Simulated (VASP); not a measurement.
**CdGeAs2 with PBEsol: from relaxation to properties**

Aim: relax CdGeAs2 with PBEsol, compute its properties on that cell and hold them against experiment. The steps: relaxing cell and atoms (PBEsol), second relaxation, single point with fields (PBEsol), band structure (PBEsol), total and projected DOS (PBEsol), zone-centre phonons (PBEsol) and electric field gradients (PBEsol). The start is a computed cell from the Materials Project.

Main program and level: VASP 6.6.1; PBEsol; plane waves and PAW (Cd, Ge_d, As).

The experiments to compare with:

“Homogeneous limit of Cd(1-x)Mn(x)GeAs(2) alloy: electrical and magnetic properties” (2014, arxiv:1401.4037) reports for CdGeAs2, tetragonal chalcopyrite, by high-resolution XRD, Rietveld refinement (undoped vertical Bridgman crystal): lattice constant a (a of pure CdGeAs2) 5.9452 ± 0.0002 Å; lattice constant c (c of pure CdGeAs2) 11.2153 ± 0.0003 Å.

Report form: the programs' logs are mostly left out.

**1. Set-up**

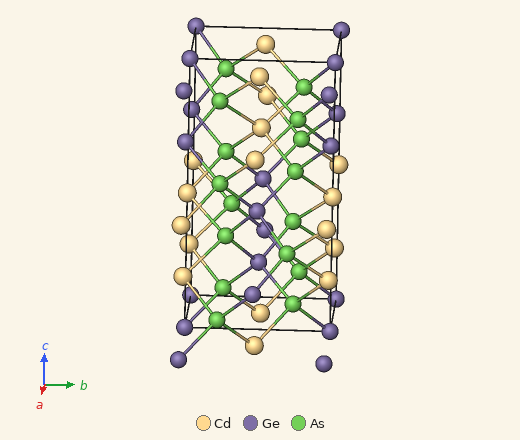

The cell as given, slightly off an axis (cadmium orange, germanium purple, arsenic green). 2×1×1 cells are drawn. This picture shows the conventional cell, with its axes. Bonds to atoms that aren't drawn are left out. Some periodic images of atoms are drawn too.

Coordinates:

```cif
data_structure
_symmetry_space_group_name_H-M 'I-42d'
_symmetry_Int_Tables_number 122
_cell_length_a 5.9777
_cell_length_b 5.9777
_cell_length_c 11.3286
_cell_angle_alpha 90.000
_cell_angle_beta 90.000
_cell_angle_gamma 90.000
_cell_volume 404.81
loop_
_atom_site_label
_atom_site_type_symbol
_atom_site_symmetry_multiplicity
_atom_site_Wyckoff_symbol
_atom_site_fract_x
_atom_site_fract_y
_atom_site_fract_z
_atom_site_occupancy
Cd1 Cd 4 b 0.50000 0.00000 0.25000 1
Ge1 Ge 4 a 0.00000 0.00000 0.00000 1
As1 As 8 d 0.22122 0.75000 0.12500 1
```

**2. Relaxing cell and atoms (PBEsol)**

Properties are meant for the cell that this level of theory prefers, so cell and atoms are relaxed first (ISIF = 3) until forces and stress are small; EDIFFG sets the threshold. PBEsol restores the gradient expansion of exchange and is tuned for the cells of solids.

INCAR reads:

```
SYSTEM = CdGeAs2
PREC = Accurate
ENCUT = 410
EDIFF = 1E-06
NELM = 100
ISMEAR = 0
SIGMA = 0.05
LREAL = .FALSE.
ALGO = Normal
GGA = PS
NBANDS = 44
LORBIT = 11
LWAVE = .FALSE.
LCHARG = .FALSE.
KPAR = 4
IBRION = 2
NSW = 60
ISIF = 3
EDIFFG = -0.01
```

POSCAR reads:

```
CdGeAs2
1.0
   -2.9888745628      2.9888745628      5.6642966801
    2.9888745628     -2.9888745628      5.6642966801
    2.9888745628      2.9888745628     -5.6642966801
Cd Ge As
2 2 4
Direct
    0.2500000000      0.7500000000      0.5000000000
    0.5000000000      0.5000000000      0.0000000000
    0.0000000000      0.0000000000      0.0000000000
    0.7500000000      0.2500000000      0.5000000000
    0.8750000000      0.3462175700      0.9712175700
    0.6537824300      0.6250000000      0.5287824300
    0.3750000000      0.9037824300      0.0287824300
    0.0962175700      0.1250000000      0.4712175700
```

KPOINTS reads:

```
Automatic mesh
0
Gamma
5 5 5
0 0 0
```

The projector-augmented-wave data sets are Cd, Ge_d and As (PBE family, release 64).

The run is started by

```sh
mpirun -np 4 vasp_std
```

Wall time 2 min (4 MPI ranks of AMD EPYC 9R45, shared host); peak memory 1.5 GiB.

The gap is read on the k-mesh alone, so it is an upper bound where the band edges lie off the mesh. The PAW data sets were made with PBE, which is usual practice but a small mismatch for other functionals. The run keeps the 8 symmetry operations of its start, so it cannot find a distortion of lower symmetry.

Step by step:

```
step  energy less that of the first step (eV)  largest force (eV/Å)  pressure (GPa)  volume (Å³)
   1                                   0.0000                0.1668           -0.75       202.41
   2                                  -0.0097                0.1089            0.28       198.93
   3                                  -0.0099                0.1152            0.18       199.29
   4                                  -0.0123                0.0497            0.07       199.52
   5                                  -0.0128                0.0002            0.01       199.70
   6                                  -0.0128                0.0024            0.01       199.71
   7                                  -0.0129                0.0017            0.00       199.75
```

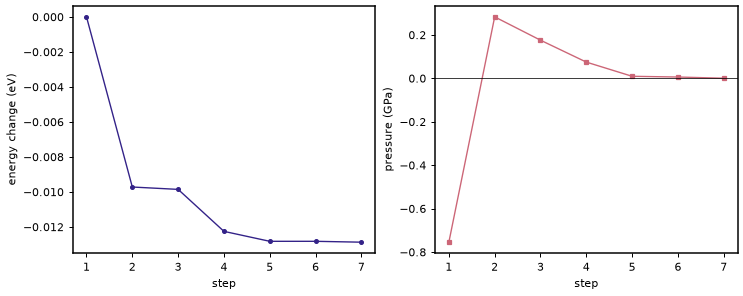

Energy and pressure along the relaxation.

```
conventional cell, symmetrised  before   after  change
                         a (Å)   5.978   5.949  -0.5 %
                         b (Å)   5.978   5.949  -0.5 %
                         c (Å)  11.329  11.290  -0.3 %
              volume (Å³/atom)   25.30   24.97  -1.3 %
```

The atoms that moved most (Å, as changes of fractional coordinates times the final cell):

```
atom      dx      dy     dz  length
 As6   0.000  -0.019  0.000   0.019
 As5   0.019   0.000  0.000   0.019
 As8   0.000   0.019  0.000   0.019
 As7  -0.019   0.000  0.000   0.019
```

The relaxed structure:

```xyz
8
Lattice="-2.9743 2.9743 5.6450 2.9743 -2.9743 5.6450 2.9743 2.9743 -5.6450" Properties=species:S:1:pos:R:3 pbc="T T T"
Cd    2.9743    0.0000    2.8225
Cd    0.0000    0.0000    5.6450
Ge    0.0000    0.0000    0.0000
Ge    0.0000    2.9743    2.8225
As    1.3352    4.4614    1.4112
As    1.4871    1.6391    4.2337
As    1.6391   -1.4871    7.0562
As    1.4871    1.3352   -1.4112
```

This step gave:

```
electrons                       : 72
bands                           : 44
irreducible k-points            : 18
symmetry operations             : 8
free energy (TOTEN)             : -33.13 eV
Fermi energy                    : 2.931 eV
pressure                        : 3.20e-4 GPa
metallic                        : no
valence top at k                : 0, 0, 0
conduction bottom at k          : 0, 0, 0
least direct gap at k           : 0, 0, 0
SCF cycles over all ionic steps : 50
gap on the k-mesh               : 0.2219 eV
least direct gap on the k-mesh  : 0.2219 eV
```

It ends with a largest force of 0.002 eV/Å and a pressure of 0.00 GPa.

**3. Second relaxation**

A relaxation keeps the plane waves of the cell it began with, so it is repeated from the new cell, on a basis made for it.

INCAR is that of step 2.

POSCAR reads:

```
CdGeAs2
1.0
   -2.9742578741      2.9742578741      5.6449575746
    2.9742578741     -2.9742578741      5.6449575746
    2.9742578741      2.9742578741     -5.6449575746
Cd Ge As
2 2 4
Direct
    0.2500000000      0.7500000000      0.5000000000
    0.5000000000      0.5000000000      0.0000000000
    0.0000000000      0.0000000000      0.0000000000
    0.7500000000      0.2500000000      0.5000000000
    0.8750000000      0.3494556532      0.9744556532
    0.6505443468      0.6250000000      0.5255443468
    0.3750000000      0.9005443468      0.0255443468
    0.0994556532      0.1250000000      0.4744556532
```

KPOINTS is that of step 2.

The run is started by

```sh
mpirun -np 4 vasp_std
```

Run time: 35 s. Hardware: 4 MPI ranks; peak memory 1.5 GiB; 2 min of CPU time.

Little changed from the start: no atom moved by 0.005 Å and no cell edge by 0.1 %.

Numbers from this step:

```
free energy (TOTEN)             : -33.12 eV
pressure                        : -0.01113 GPa
SCF cycles over all ionic steps : 15
gap on the k-mesh               : 0.2218 eV
least direct gap on the k-mesh  : 0.2218 eV
```

It ends with a largest force of 0.002 eV/Å and a pressure of -0.01 GPa. The volume moved by under 0.01 %: the run met its threshold at the first step.

**4. Single point with fields (PBEsol)**

A single point on the relaxed cell gives a clean self-consistent state, with density, ELF and potential written out.

INCAR: that of step 3 with these lines changed.

```diff
@@ -13,7 +13,5 @@
 LWAVE = .FALSE.
-LCHARG = .FALSE.
-KPAR = 4
-IBRION = 2
-NSW = 60
-ISIF = 3
-EDIFFG = -0.01
+LCHARG = .TRUE.
+ISIF = 2
+LELF = .TRUE.
+LVHAR = .TRUE.
```

POSCAR is that of step 3.

KPOINTS is that of step 3.

The run is started by

```sh
mpirun -np 4 vasp_std
```

It took 30 s on 4 MPI ranks; peak memory 0.73 GiB.

This step gave:

```yaml
scf_cycles: 15
```

Valence electrons inside each PAW sphere by angular momentum. Sphere charges, by row:

```
atom  s (e)  p (e)  d (e)  tot (e)
 Cd1    0.5  0.368  9.504    10.37
 Cd2    0.5  0.368  9.504    10.37
 Ge3  1.129  1.152  10.06    12.34
 Ge4  1.129  1.152  10.06    12.34
 As5  1.234  1.524  0.032     2.79
 As6  1.234  1.524  0.032     2.79
 As7  1.234  1.524  0.032     2.79
 As8  1.234  1.524  0.032     2.79
```

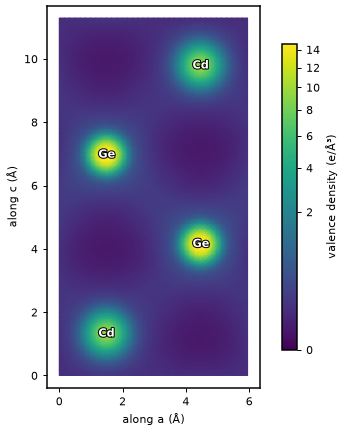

Valence density in the ac plane of the conventional cell at fractional y = 0.000, with atoms of Cd and Ge within 0.2 Å of it. It is the smooth field of the valence electrons, not physical close to the nuclei. The map starts off the cell's origin, so that atoms lie inside it. The colour scale is stretched toward low values.

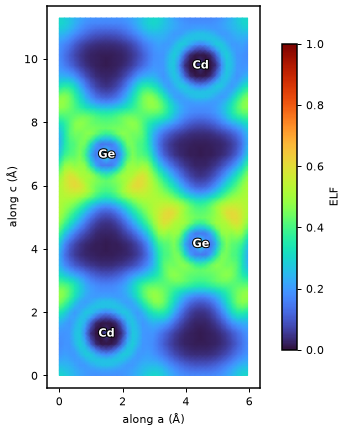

ELF in the ac plane of the conventional cell at fractional y = 0.000, with atoms of Cd and Ge within 0.2 Å of it. It is the smooth field of the valence electrons, not physical close to the nuclei. The map starts off the cell's origin, so that atoms lie inside it.

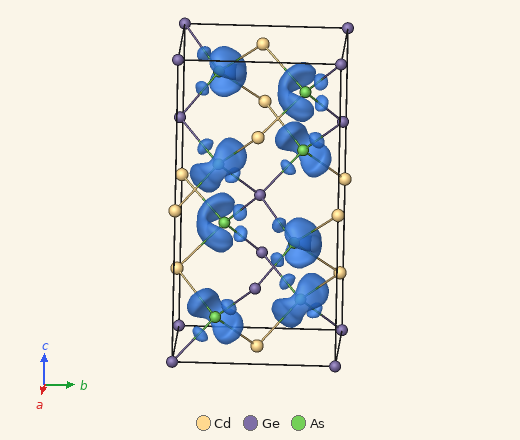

Surface of ELF = 0.82. Bonds to atoms that aren't drawn are left out.

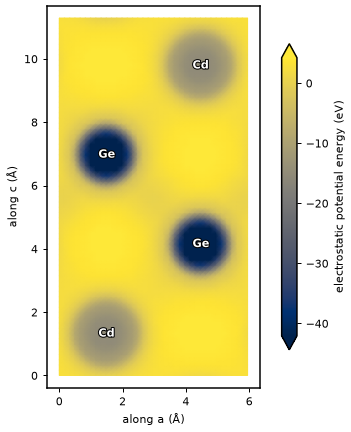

Electrostatic potential energy in the ac plane of the conventional cell at fractional y = 0.000, with atoms of Cd and Ge within 0.2 Å of it. With pseudopotentials it is smooth inside the atoms' cores, unlike the true potential. The map starts off the cell's origin, so that atoms lie inside it.

In this run the pressure is -0.01 GPa, small enough to go on.

**5. Band structure (PBEsol)**

Levels along the symmetry lines show where the bands peak and cross; KPOINTS_OPT computes them in the converged potential.

INCAR reads:

```
SYSTEM = CdGeAs2
PREC = Accurate
ENCUT = 410
EDIFF = 1E-06
NELM = 100
ISMEAR = 0
SIGMA = 0.05
LREAL = .FALSE.
ALGO = Normal
GGA = PS
NBANDS = 56
LORBIT = 11
LWAVE = .FALSE.
LCHARG = .FALSE.
KPAR = 4
```

POSCAR is that of step 4.

KPOINTS is that of step 4.

KPOINTS_OPT reads:

```
Line mode
12
Line-mode
Reciprocal
  0.00000000   0.00000000   0.00000000 GAMMA
  0.00000000   0.00000000   0.50000000 X

  0.00000000   0.00000000   0.50000000 X
 -0.13880525   0.13880525   0.50000000 Y

 -0.13880525   0.13880525   0.50000000 Y
 -0.31940262   0.31940262   0.31940262 S

 -0.31940262   0.31940262   0.31940262 S
  0.00000000   0.00000000   0.00000000 GAMMA

  0.00000000   0.00000000   0.00000000 GAMMA
  0.50000000   0.50000000  -0.50000000 Z

  0.50000000   0.50000000  -0.50000000 Z
  0.31940262   0.68059738  -0.31940262 S1

  0.31940262   0.68059738  -0.31940262 S1
  0.00000000   0.50000000   0.00000000 N

  0.00000000   0.50000000   0.00000000 N
  0.25000000   0.25000000   0.25000000 P

  0.25000000   0.25000000   0.25000000 P
  0.50000000   0.50000000  -0.13880525 Y1

  0.50000000   0.50000000  -0.13880525 Y1
  0.50000000   0.50000000  -0.50000000 Z

  0.00000000   0.00000000   0.50000000 X
  0.25000000   0.25000000   0.25000000 P
```

The run is started by

```sh
mpirun -np 4 vasp_std
```

Wall time 3.1 min (4 MPI ranks); peak memory 1.8 GiB.

Spin-orbit coupling is off here; it would split degenerate levels, and it lifts a valence top of As and Ge p states by about 0.1 eV.

Numbers from this step:

* SCF cycles: 14
* bands: 56
* pressure: -0.01515 GPa
* least gap on mesh and path: 0.04060 eV
* least direct gap on mesh and path: 0.2159 eV
* valence top at k: -0.02904, 0.02904, 0.02904
* least direct gap at k: -0.02904, 0.02904, 0.02904

The electronic bands at the labelled points (eV, zero at the valence-band top; v1 is the highest filled band, c1 the lowest empty one):

```
    point     v4     v3     v2     v1    c1    c2    c3    c4
        Γ  -2.27  -0.27  -0.18  -0.18  0.04  1.17  1.59  2.81
        X  -1.17  -1.17  -0.65  -0.65  0.56  0.56  2.38  2.38
        Y  -1.26  -1.26  -0.99  -0.99  0.98  0.98  2.85  2.85
        S  -2.15  -1.88  -1.08  -0.58  1.30  1.89  1.99  2.66
        Γ  -2.27  -0.27  -0.18  -0.18  0.04  1.17  1.59  2.81
        Z  -1.93  -1.93  -1.10  -1.10  1.25  1.25  1.47  1.47
       S1  -2.15  -1.88  -1.08  -0.58  1.30  1.89  1.99  2.66
        N  -2.22  -1.63  -1.36  -0.76  1.73  1.94  2.55  3.31
        P  -1.10  -1.10  -1.07  -1.07  1.30  1.30  1.96  1.96
       Y1  -1.26  -1.26  -0.99  -0.99  0.98  0.98  2.85  2.85
        Z  -1.93  -1.93  -1.10  -1.10  1.25  1.25  1.47  1.47
jump to X  -1.17  -1.17  -0.65  -0.65  0.56  0.56  2.38  2.38
        P  -1.10  -1.10  -1.07  -1.07  1.30  1.30  1.96  1.96
```

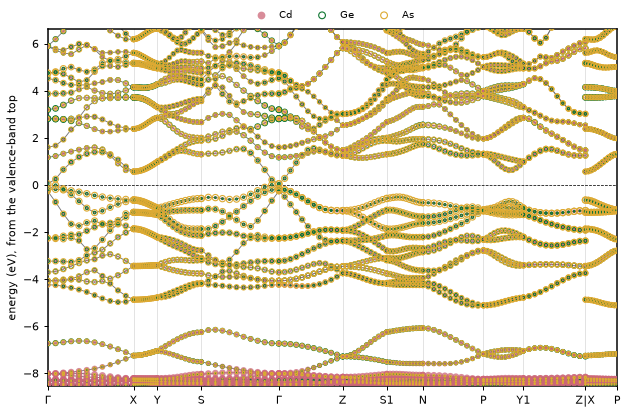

Electronic bands along the path; dots are coloured as in the legend, and their area grows with the weight.

The path lowers the gap by 0.18 eV against the mesh alone, so a band edge lies off the mesh.

**6. Total and projected DOS (PBEsol)**

A density of states needs more k-points than a total energy; ISMEAR = -5 takes tetrahedra, and LORBIT projects the states on the PAW spheres. The mesh is finer than in the run before.

INCAR: that of step 5 with these lines changed.

```diff
@@ -5,3 +5,3 @@
 NELM = 100
-ISMEAR = 0
+ISMEAR = -5
 SIGMA = 0.05
@@ -15 +15,2 @@
 KPAR = 4
+NEDOS = 2001
```

POSCAR is that of step 5.

KPOINTS reads:

```
Automatic mesh
0
Gamma
8 8 8
0 0 0
```

The run is started by

```sh
mpirun -np 4 vasp_std
```

The job ended after 1.7 min (4 MPI ranks; peak memory 2.3 GiB).

This step gave:

```
irreducible k-points           : 59
free energy (TOTEN)            : -33.13 eV
Fermi energy                   : 2.908 eV
pressure                       : -0.03811 GPa
valence top at k               : 0.125, 0, 0
least direct gap at k          : 0, 0, 0
gap on the k-mesh              : 0.1363 eV
least direct gap on the k-mesh : 0.2225 eV
```

The density of states has structure finer than the step of the table below, so its rows give means over 1 eV, whole bins alone (the curve runs from -12.0 to 3.05 eV). Peaks (eV: height): total -10.8: 19.8, -8.6: 15.2, -8.4: 48.8, -8.2: 64.1; As p -3.3: 1.95, -1.5: 1.98, -1.0: 1.76, -0.6: 2.48; Ge p -3.9: 0.742, -3.7: 0.876, -3.3: 1.25, 2.5: 1.14; Cd s -10.9: 0.289, -4.3: 0.879, -3.3: 0.393, 2.5: 0.456; As s -11.6: 1.65, -10.8: 10.7.

States under -12.0 eV and over 3.0 eV are left out. The density of states by energy, zero at the valence-band top; means over each step; values in states/eV/cell:

```
energy (eV)  total     As p     Ge p     Cd s     As s     Ge s    Cd d
        -11   4.65  0.00762    0.143   0.0547     2.45   0.0801   0.353
        -10      0        0        0        0        0        0       0
         -9   3.27    0.143  0.00753  0.00277   0.0661    0.494    2.01
         -8   17.6    0.185   0.0589   0.0188    0.273    0.215    15.5
         -7   2.10    0.156   0.0631   0.0475    0.300    0.439   0.485
         -6  0.999   0.0873   0.0314   0.0340    0.158    0.240   0.130
         -5   1.08    0.211   0.0809    0.158   0.0183  0.00556  0.0191
         -4   4.36    0.960    0.532    0.369   0.0862   0.0344  0.0830
         -3   4.80     1.22    0.694    0.167   0.0810   0.0301  0.0943
         -2   4.29     1.21    0.409   0.0730   0.0987   0.0463   0.110
         -1   4.55     1.53    0.218   0.0399   0.0530   0.0267   0.139
          0  0.890    0.341   0.0350  0.00194  0.00407  0.00251  0.0350
          1   1.81    0.398   0.0635   0.0449    0.121    0.216  0.0309
          2   4.14    0.595    0.386    0.122    0.233    0.266  0.0665
```

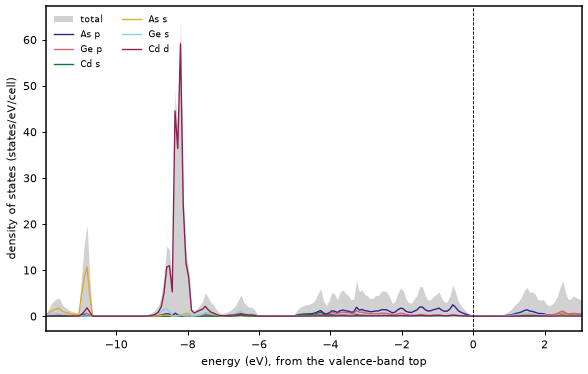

Density of states, plotted against energy.

The gap on this mesh is 0.14 eV, over the 0.04 eV of the band run, since this mesh misses a band edge. In the top eV of the valence band the largest shares in the PAW spheres are As p 36 %. The rest lies in smaller channels or between the spheres.

**7. Zone-centre phonons (PBEsol)**

Zone-centre modes test whether the atoms sit at a minimum within this cell. IBRION = 8 takes the force constants from linear response, which needs tightly converged orbitals.

INCAR reads:

```
SYSTEM = CdGeAs2
PREC = Accurate
ENCUT = 410
EDIFF = 1E-08
NELM = 100
ISMEAR = 1
SIGMA = 0.2
LREAL = .FALSE.
ALGO = Normal
GGA = PS
NBANDS = 44
LORBIT = 11
LWAVE = .FALSE.
LCHARG = .FALSE.
KPAR = 4
IBRION = 8
ISIF = 2
```

POSCAR is that of step 6.

KPOINTS reads:

```
Automatic mesh
0
Gamma
7 7 7
0 0 0
```

The run is started by

```sh
mpirun -np 4 vasp_std
```

It took 37 min on 4 MPI ranks; peak memory 8.2 GiB; 2.3 h of CPU time.

(Continued in part 2 of 2.)

[Lines on the potential files, build, host, timing and source positions are cut from VASP's logs without a mark.]

[Logs are printed without paths, hosts, clocks, repeated set-up lines and the standing remarks that a program may print on its own settings, such as how far it seeks lower states.]

[Hosts, paths, dates, database ids (printed as entryN), source tags and the programs' standing remarks are cut or masked in the printed files.]

[A measured line is paired with the nearest computed mode of its activity, which favours agreement.]

[In band tables of VASP the shares of atoms and orbitals are scaled to a sum of 1 inside the atoms' spheres.]
